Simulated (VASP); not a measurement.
# WSe2: cell size against the level of theory, part 2 of 4

How close do the usual functionals, with and without dispersion, come to the cell of WSe2? The start is a cell from a database of measured crystal structures.

VASP 6.6.1, plane waves and PAW; the level of theory is named at each step.

Still holding for the runs below: This run has no spin polarisation, although W can carry a moment.

So far. Step 2 (Relaxation with LDA): It ends with a largest force of 0.003 eV/Å and a pressure of -0.04 GPa. The volume lies -3.2 % from that of the database's start, which holds the thermal and zero-point expansion of its experiment. LDA is known to overbind. The conventional cell has a = 3.255 and c = 12.829 Å.

The database entry behind the starting cell differs from later determinations by our own check (a about 0.2 % long), so it need not match the best structure at ambient conditions.

## Step 3: Relaxation with PBEsol

This step: PBEsol; plane waves and PAW (W, Se) (VASP 6.6.1).

PBEsol restores the gradient expansion of exchange and is tuned for the cells of solids.

The input, INCAR:

```
SYSTEM = WSe2
PREC = Accurate
ENCUT = 520
EDIFF = 1E-06
NELM = 100
ISMEAR = -1
SIGMA = 0.05
LREAL = .FALSE.
ALGO = Normal
GGA = PS
NBANDS = 24
LASPH = .TRUE.
LORBIT = 11
LWAVE = .FALSE.
LCHARG = .FALSE.
KPAR = 4
IBRION = 2
NSW = 60
ISIF = 3
EDIFFG = -0.01
```

The input, POSCAR:

```
WSe2
1.0
    3.2900000000      0.0000000000      0.0000000000
   -1.6450000000      2.8492235785      0.0000000000
    0.0000000000      0.0000000000     12.9700000000
W Se
2 4
Direct
    0.3333333333      0.6666666667      0.2500000000
    0.6666666667      0.3333333333      0.7500000000
    0.3333333333      0.6666666667      0.6210000000
    0.6666666667      0.3333333333      0.1210000000
    0.3333333333      0.6666666667      0.8790000000
    0.6666666667      0.3333333333      0.3790000000
```

The input, KPOINTS:

```
Automatic mesh
0
Gamma
8 8 2
0 0 0
```

The projector-augmented-wave data sets are W and Se (PBE family, release 64).

The run is started by

```console
mpirun -np 4 vasp_std
```

The log of the run:

```text
[banner, memory and clock lines left out]
running    4 mpi-ranks, on    1 nodes
 distrk:  each k-point on    1 cores,    4 groups
 distr:  one band on    1 cores,    1 groups

 POSCAR found type information on POSCAR W Se
 POSCAR found :  2 types and       6 ions
 [... a notice as in an earlier step ...]

 LDA part: xc-table for (Slater+PW92), standard interpolation
 POSCAR, INCAR and KPOINTS ok, starting setup
 FFT: planning ... GRIDC
 FFT: planning ... GRID_SOFT
 FFT: planning ... GRID
 WAVECAR not read
 entering main loop
       N       E                     dE             d eps       ncg     rms          rms(c)
DAV:   1     0.186668792714E+03    0.18667E+03   -0.15621E+04   960   0.131E+03
DAV:   2    -0.331582052486E+02   -0.21983E+03   -0.21167E+03  1328   0.266E+02
DAV:   3    -0.483913881061E+02   -0.15233E+02   -0.15106E+02  1264   0.693E+01
DAV:   4    -0.487314200487E+02   -0.34003E+00   -0.33901E+00  1336   0.107E+01
DAV:   5    -0.487374766871E+02   -0.60566E-02   -0.60485E-02  1304   0.126E+00    0.320E+01
DAV:   6    -0.471230712147E+02    0.16144E+01   -0.77496E+00  1432   0.132E+01    0.126E+01
DAV:   7    -0.468595886100E+02    0.26348E+00   -0.41407E+00  1312   0.103E+01    0.790E+00
DAV:   8    -0.466691902545E+02    0.19040E+00   -0.63209E-01  1344   0.476E+00    0.605E-01
DAV:   9    -0.466677723202E+02    0.14179E-02   -0.55576E-02  1280   0.127E+00    0.426E-01
DAV:  10    -0.466670317450E+02    0.74058E-03   -0.54906E-03  1240   0.421E-01    0.230E-01
DAV:  11    -0.466669844436E+02    0.47301E-04   -0.74464E-04  1240   0.142E-01    0.167E-01
DAV:  12    -0.466669839002E+02    0.54343E-06   -0.22193E-04  1344   0.838E-02    0.380E-02
DAV:  13    -0.466669857331E+02   -0.18329E-05   -0.15524E-05  1352   0.214E-02    0.100E-02
DAV:  14    -0.466669856136E+02    0.11945E-06   -0.12419E-06   792   0.664E-03
   1 F= -.46666986E+02 E0= -.46666985E+02  d E =-.466670E+02
 curvature:   0.00 expect dE= 0.000E+00 dE for cont linesearch  0.000E+00
 trial: gam= 0.00000 g(F)=  0.439E-02 g(S)=  0.352E-01 ort = 0.000E+00 (trialstep = 0.100E+01)
 search vector abs. value=  0.396E-01
 bond charge predicted
       N       E                     dE             d eps       ncg     rms          rms(c)
DAV:   1    -0.467077836322E+02   -0.40798E-01   -0.21815E+00   976   0.800E+00    0.258E+00
DAV:   2    -0.466681933028E+02    0.39590E-01   -0.83396E-02  1112   0.163E+00    0.174E+00
DAV:   3    -0.466519843591E+02    0.16209E-01   -0.53492E-02  1096   0.108E+00    0.215E-01
DAV:   4    -0.466519434037E+02    0.40955E-04   -0.17167E-03  1208   0.231E-01    0.183E-01
DAV:   5    -0.466519592237E+02   -0.15820E-04   -0.29675E-04  1312   0.116E-01    0.440E-02
DAV:   6    -0.466519352792E+02    0.23945E-04   -0.86824E-05  1272   0.431E-02    0.889E-03
DAV:   7    -0.466519341322E+02    0.11470E-05   -0.17154E-05  1136   0.213E-02    0.115E-02
DAV:   8    -0.466519334704E+02    0.66175E-06   -0.85713E-07   672   0.500E-03
   2 F= -.46651933E+02 E0= -.46651933E+02  d E =0.150521E-01
[... from here on, the cycles between the ionic steps are left out ...]
   3 F= -.46674367E+02 E0= -.46674366E+02  d E =-.738153E-02
   4 F= -.46676759E+02 E0= -.46676758E+02  d E =-.239184E-02
   5 F= -.46676759E+02 E0= -.46676759E+02  d E =-.239209E-02
   6 F= -.46677230E+02 E0= -.46677230E+02  d E =-.470929E-03
   7 F= -.46678408E+02 E0= -.46678407E+02  d E =-.164860E-02
   8 F= -.46679784E+02 E0= -.46679783E+02  d E =-.302432E-02
   9 F= -.46679263E+02 E0= -.46679263E+02  d E =-.250366E-02
 curvature:  23.06 expect dE= 0.559E-02 dE for cont linesearch  0.183E-02
 ZBRENT: bracketing found
 ZBRENT: interpolating
 opt :  12.9108  next Energy=   -46.680096 (dE=-0.334E-02)
 bond charge predicted
       N       E                     dE             d eps       ncg     rms          rms(c)
DAV:   1    -0.466895732750E+02   -0.10310E-01   -0.14537E+00   960   0.555E+00    0.826E-01
DAV:   2    -0.466828187618E+02    0.67545E-02   -0.72784E-02  1032   0.170E+00    0.386E-01
DAV:   3    -0.466810616212E+02    0.17571E-02   -0.28469E-03  1224   0.288E-01    0.216E-01
DAV:   4    -0.466800522726E+02    0.10093E-02   -0.34868E-03  1000   0.245E-01    0.725E-02
DAV:   5    -0.466800454242E+02    0.68484E-05   -0.18964E-04  1328   0.820E-02    0.732E-02
DAV:   6    -0.466800504672E+02   -0.50430E-05   -0.40846E-05  1304   0.345E-02    0.356E-02
DAV:   7    -0.466800477964E+02    0.26708E-05   -0.35258E-05  1280   0.334E-02    0.444E-03
DAV:   8    -0.466800477670E+02    0.29342E-07   -0.16750E-06   784   0.787E-03
  10 F= -.46680048E+02 E0= -.46680047E+02  d E =-.328853E-02
 curvature:  -3.93 expect dE=-0.189E-03 dE for cont linesearch -0.314E-05
 trial: gam= 0.19179 g(F)=  0.585E-06 g(S)=  0.476E-04 ort =-0.223E-04 (trialstep = 0.328E+01)
 search vector abs. value=  0.626E-04
 reached required accuracy - stopping structural energy minimisation
```

The job ended after 50 s (4 MPI ranks of Intel Xeon 6975P-C (Granite Rapids), shared host; peak memory 1 GiB).

From OUTCAR (step 3):

```text
 Found     20 irreducible k-points:

   NELECT =      36.0000    total number of electrons

 E-fermi :   5.5202

 k-point     1 :       0.0000    0.0000    0.0000
  band No.  band energies     occupation
    ...
     14       3.6303      2.00000
     15       3.6303      2.00000
     16       3.8395      2.00000
     17       3.9129      2.00000
     18       5.0010      1.99994
     19       7.8265      0.00000
     20       7.8265      0.00000
     21       7.8677      0.00000
     22       7.8677      0.00000
     23       7.9478      0.00000
    ...

 k-point     2 :       0.1250    0.0000    0.0000
  band No.  band energies     occupation
    ...
     14       3.2557      2.00000
     15       3.4465      2.00000
     16       3.9589      2.00000
     17       4.1398      2.00000
     18       4.6632      2.00000
     19       7.1114      0.00000
     20       7.4091      0.00000
     21       7.5386      0.00000
     22       7.5817      0.00000
     23       7.6306      0.00000
    ...

  Total       -0.0543961     -0.0543961     -0.0002258      0.0000000      0.0000000      0.0000000
  in kB       -0.7120986     -0.7120986     -0.0029565      0.0000000      0.0000000      0.0000000
  external PRESSURE =      -0.4757179 kB  Pullay stress =       0.0000000 kB

  energy-cutoff  :      520.00
  volume of cell :      122.39
      direct lattice vectors                 reciprocal lattice vectors
     3.269495715 -0.000000000  0.000000000     0.305857566  0.176586948  0.000000000
    -1.634747858  2.831466347 -0.000000000     0.000000000  0.353173896  0.000000000
    -0.000000000 -0.000000000 13.220448021     0.000000000  0.000000000  0.075640402

 POSITION                                       TOTAL-FORCE (eV/Angst)
 -----------------------------------------------------------------------------------
     -0.00000      1.88764      3.30511        -0.000000     -0.000000      0.000000
      1.63475      0.94382      9.91534        -0.000000      0.000000      0.000000
     -0.00000      1.88764      8.24161         0.000000      0.000000     -0.001741
      1.63475      0.94382      1.63139        -0.000000     -0.000000     -0.001741
     -0.00000      1.88764     11.58906         0.000000      0.000000      0.001741
      1.63475      0.94382      4.97884        -0.000000      0.000000      0.001741
 -----------------------------------------------------------------------------------
    total drift:                               -0.000000      0.000000     -0.000000

  FREE ENERGIE OF THE ION-ELECTRON SYSTEM (eV)
  ---------------------------------------------------
  free  energy   TOTEN  =       -46.6800477670 eV

  energy  without entropy=      -46.6800471134  energy(sigma->0) =      -46.68004744

 total charge
# of ion       s       p       d       tot
------------------------------------------
    1        0.539   0.633   4.236   5.408
    2        0.539   0.633   4.236   5.408
    3        1.477   2.345   0.072   3.894
    4        1.477   2.345   0.072   3.894
    5        1.477   2.345   0.072   3.894
    6        1.477   2.345   0.072   3.894
--------------------------------------------------
tot          6.984  10.645   8.761  26.390

[... 9 parts as in an earlier step ...]

[... 5 further parts left out ...]
```

CONTCAR:

```
WSe2
   1.00000000000000
     3.2694957154221402   -0.0000000000000000    0.0000000000000000
    -1.6347478577110701    2.8314663471682251   -0.0000000000000000
    -0.0000000000000000   -0.0000000000000000   13.2204480214067370
  W               Se
     2     4
Direct
     0.3333333332999970    0.6666666667000030    0.2500000000000000
     0.6666666667000030    0.3333333332999970    0.7500000000000000
     0.3333333332999970    0.6666666667000030    0.6233988553302763
     0.6666666667000030    0.3333333332999970    0.1233988553302763
     0.3333333332999970    0.6666666667000030    0.8766011446697237
     0.6666666667000030    0.3333333332999970    0.3766011446697237
```

The bonds form layers, held to each other by dispersion, which PBEsol lacks, so the spacing between them is unreliable. The PAW data sets were made with PBE, which is usual practice but a small mismatch for other functionals.

Relaxation path:

```csv
step,energy less that of the first step (eV),largest force (eV/Å),pressure (GPa),volume (Å³)
1,0.0000,0.1509,-1.50,121.58
2,0.0151,0.3859,3.23,118.27
3,-0.0074,0.0393,0.15,120.36
4,-0.0098,0.0499,0.08,120.26
5,-0.0098,0.0491,0.08,120.26
6,-0.0102,0.0456,0.07,120.40
7,-0.0114,0.0359,0.03,120.83
8,-0.0128,0.0166,-0.02,121.70
9,-0.0123,0.0230,-0.08,123.43
10,-0.0131,0.0017,-0.05,122.39
```

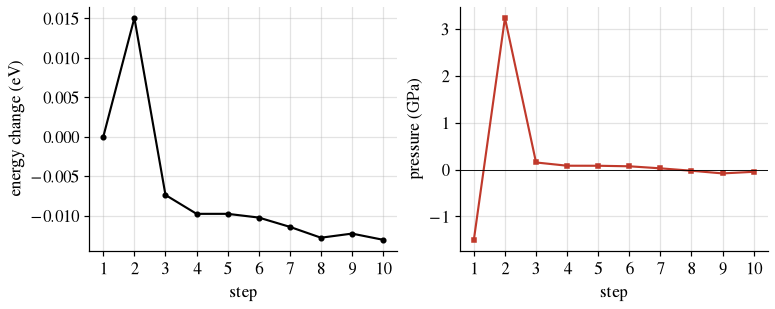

Energy and pressure along the relaxation.

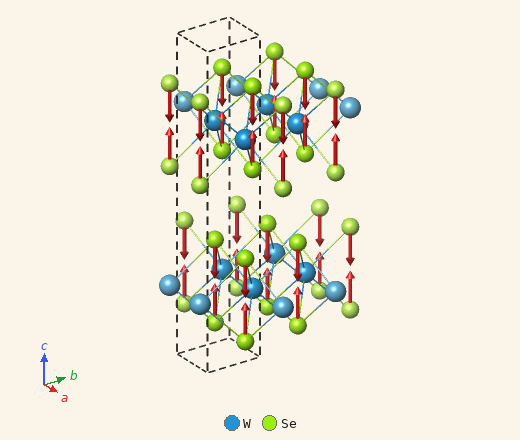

Displacements in the relaxation, exaggerated, measured against the changing cell; the longest in the cell stands for 0.03 Å. 2×2×1 cells are drawn. Some periodic images of atoms are drawn too.

```csv
"conventional cell, symmetrised",before,after,change
a (Å),3.290,3.269,-0.6 %
b (Å),3.290,3.269,-0.6 %
c (Å),12.970,13.220,+1.9 %
volume (Å³/atom),20.26,20.40,+0.7 %
```

The atoms that moved most (Å, as changes of fractional coordinates times the final cell):

```csv
atom,dx,dy,dz,length
Se3,0.000,0.000,0.032,0.032
Se4,0.000,0.000,0.032,0.032
Se5,0.000,0.000,-0.032,0.032
Se6,0.000,0.000,-0.032,0.032
```

The relaxed structure:

```xyz
6
Lattice="3.2695 0.0000 0.0000 -1.6347 2.8315 0.0000 0.0000 0.0000 13.2204" Properties=species:S:1:pos:R:3 pbc="T T T"
W     0.0000    1.8876    3.3051
W     1.6347    0.9438    9.9153
Se    0.0000    1.8876    8.2416
Se    1.6347    0.9438    1.6314
Se    0.0000    1.8876   11.5891
Se    1.6347    0.9438    4.9788
```

Numbers from this step:

```yaml
free_energy_toten: -46.68 eV
fermi_energy: 5.520 eV
pressure: -0.04757 GPa
scf_cycles_over_all_ionic_steps: 75
gap_on_the_k_mesh: 1.161 eV
least_direct_gap_on_the_k_mesh: 1.947 eV
```

It ends at 20.40 Å³/atom, +0.7 % from the start, with -0.05 GPa left. The conventional cell has a = 3.269 and c = 13.220 Å.

## Step 4: Relaxation with PBE

This step: PBE; plane waves and PAW (W, Se) (VASP 6.6.1).

PBE, the usual starting point, adds the gradient of the density.

INCAR, as its differences from that of step 3:

```diff
@@ -9,3 +9,3 @@
 ALGO = Normal
-GGA = PS
+GGA = PE
 NBANDS = 24
```

POSCAR is that of step 3.

KPOINTS is that of step 3.

The run is started by

```console
mpirun -np 4 vasp_std
```

The log of the run:

```text
[banner, memory and clock lines left out]
running    4 mpi-ranks, on    1 nodes
[...]
LDA part: xc-table for (Slater+PW92), standard interpolation
 POSCAR, INCAR and KPOINTS ok, starting setup
[...]
entering main loop
       N       E                     dE             d eps       ncg     rms          rms(c)
DAV:   1     0.190895133675E+03    0.19090E+03   -0.15635E+04   960   0.131E+03
DAV:   2    -0.296544622818E+02   -0.22055E+03   -0.21295E+03  1328   0.266E+02
DAV:   3    -0.449490606842E+02   -0.15295E+02   -0.15168E+02  1280   0.689E+01
DAV:   4    -0.452595726031E+02   -0.31051E+00   -0.30951E+00  1304   0.105E+01
[...]
DAV:  12    -0.432460699625E+02   -0.54273E-04   -0.23260E-04  1280   0.855E-02    0.296E-02
DAV:  13    -0.432460746527E+02   -0.46902E-05   -0.17933E-05  1368   0.234E-02    0.703E-03
DAV:  14    -0.432460750145E+02   -0.36182E-06   -0.19621E-06   968   0.785E-03
   1 F= -.43246075E+02 E0= -.43246074E+02  d E =-.432461E+02
[... from here on, the cycles between the ionic steps are left out ...]
   2 F= -.43181028E+02 E0= -.43181028E+02  d E =0.650467E-01
   4 F= -.43283491E+02 E0= -.43283490E+02  d E =-.110255E-01
   7 F= -.43321417E+02 E0= -.43321417E+02  d E =-.258112E-01
  10 F= -.43346473E+02 E0= -.43346473E+02  d E =-.508675E-01
  13 F= -.43353894E+02 E0= -.43353894E+02  d E =-.296608E-02
  16 F= -.43354554E+02 E0= -.43354554E+02  d E =-.127319E-03
  19 F= -.43354966E+02 E0= -.43354966E+02  d E =-.126735E-03
  22 F= -.43355053E+02 E0= -.43355053E+02  d E =-.556827E-04
  25 F= -.43355422E+02 E0= -.43355422E+02  d E =-.424384E-03
  28 F= -.43355713E+02 E0= -.43355713E+02  d E =-.234157E-03
  31 F= -.43356182E+02 E0= -.43356182E+02  d E =-.915248E-04
  34 F= -.43356181E+02 E0= -.43356181E+02  d E =-.906838E-04
  37 F= -.43356264E+02 E0= -.43356264E+02  d E =-.828988E-04
  38 F= -.43356287E+02 E0= -.43356287E+02  d E =-.105837E-03
  39 F= -.43356284E+02 E0= -.43356284E+02  d E =-.103089E-03
[...]
reached required accuracy - stopping structural energy minimisation
```

Wall time 2.7 min (4 MPI ranks); peak memory 1 GiB.

OUTCAR, selected parts (step 4):

```text
  Total       -0.0446747     -0.0446747      0.0053046     -0.0000000      0.0000000      0.0000000
  in kB       -0.5116252     -0.5116252      0.0607498     -0.0000000      0.0000000      0.0000000
  external PRESSURE =      -0.3208335 kB  Pullay stress =       0.0000000 kB

 POSITION                                       TOTAL-FORCE (eV/Angst)
 -----------------------------------------------------------------------------------
     -0.00000      1.91521      3.67009         0.000000     -0.000000      0.000000
      1.65862      0.95760     11.01026         0.000000     -0.000000      0.000000
     -0.00000      1.91521      9.33326        -0.000000      0.000000      0.009525
      1.65862      0.95760      1.99309        -0.000000     -0.000000      0.009525
     -0.00000      1.91521     12.68725        -0.000000      0.000000     -0.009525
      1.65862      0.95760      5.34708         0.000000     -0.000000     -0.009525
 -----------------------------------------------------------------------------------
    total drift:                               -0.000000      0.000000     -0.000000

  FREE ENERGIE OF THE ION-ELECTRON SYSTEM (eV)
  ---------------------------------------------------
  free  energy   TOTEN  =       -43.3562840298 eV

  energy  without entropy=      -43.3562840039  energy(sigma->0) =      -43.35628402

[... 2 parts as in an earlier step ...]

[... 2 further parts left out ...]
[key lines of the parts left out:]
E-fermi :   4.4067
```

The bonds form layers, held to each other by dispersion, which PBE lacks, so the spacing between them is unreliable. After so large a change of volume the plane waves of the start cell no longer fit, so the final stress carries a basis-set error.

Step by step (22 of 39):

```csv
step,energy less that of the first step (eV),largest force (eV/Å),pressure (GPa),volume (Å³)
1,0.0000,0.1279,3.30,121.58
3,-0.0264,0.2756,0.12,124.13
5,-0.0495,0.0161,-0.14,127.43
6,-0.0571,0.0167,-0.12,127.88
8,-0.0959,0.0161,0.34,131.86
10,-0.1004,0.0390,1.07,134.56
12,-0.1049,0.1190,-0.06,136.63
14,-0.1084,0.0173,-0.09,137.86
15,-0.1085,0.0104,0.10,137.75
17,-0.1086,0.0035,0.09,137.80
19,-0.1089,0.0303,0.00,138.15
21,-0.1089,0.0452,-0.13,138.38
23,-0.1091,0.0366,-0.12,138.59
25,-0.1093,0.0022,-0.15,139.58
26,-0.1094,0.0100,-0.16,139.28
28,-0.1096,0.0275,0.12,139.23
30,-0.1100,0.0003,0.15,139.51
32,-0.1101,0.0272,-0.03,139.77
34,-0.1101,0.0239,-0.03,139.74
35,-0.1101,0.0237,-0.02,139.74
37,-0.1102,0.0008,-0.03,140.02
39,-0.1102,0.0095,-0.03,139.90
```

```csv
cell as run,before,after,change
a (Å),3.290,3.317,+0.8 %
b (Å),3.290,3.317,+0.8 %
c (Å),12.970,14.680,+13.2 %
volume (Å³/atom),20.26,23.32,+15.1 %
```

The atoms that moved most (Å, as changes of fractional coordinates times the final cell):

```csv
atom,dx,dy,dz,length
Se4,0.000,0.000,0.217,0.217
Se6,0.000,0.000,-0.217,0.217
Se3,0.000,0.000,0.217,0.217
Se5,0.000,0.000,-0.217,0.217
```

The relaxed structure:

```xyz
6
Lattice="3.3172 0.0000 0.0000 -1.6586 2.8728 0.0000 0.0000 0.0000 14.6803" Properties=species:S:1:pos:R:3 pbc="T T T"
W     0.0000    1.9152    3.6701
W     1.6586    0.9576   11.0103
Se    0.0000    1.9152    9.3333
Se    1.6586    0.9576    1.9931
Se    0.0000    1.9152   12.6873
Se    1.6586    0.9576    5.3471
```

It ends at 23.32 Å³/atom, +15.1 % from the start, with -0.03 GPa left. The conventional cell has a = 3.317 and c = 14.680 Å. That is far more than a functional's usual error.

(Part 2 of 4 ends here.)

[Lines on the potential files, build, host, timing and source positions are cut from VASP's logs without a mark.]

[Logs are printed without paths, hosts, clocks, repeated set-up lines and the standing remarks that a program may print on its own settings, such as how far it seeks lower states.]

[Hosts, paths, dates, database ids (printed as entryN), source tags and the programs' standing remarks are cut or masked in the printed files.]

[A measured line is paired with the nearest computed mode of its activity, which favours agreement.]

[In band tables of VASP the shares of atoms and orbitals are scaled to a sum of 1 inside the atoms' spheres.]
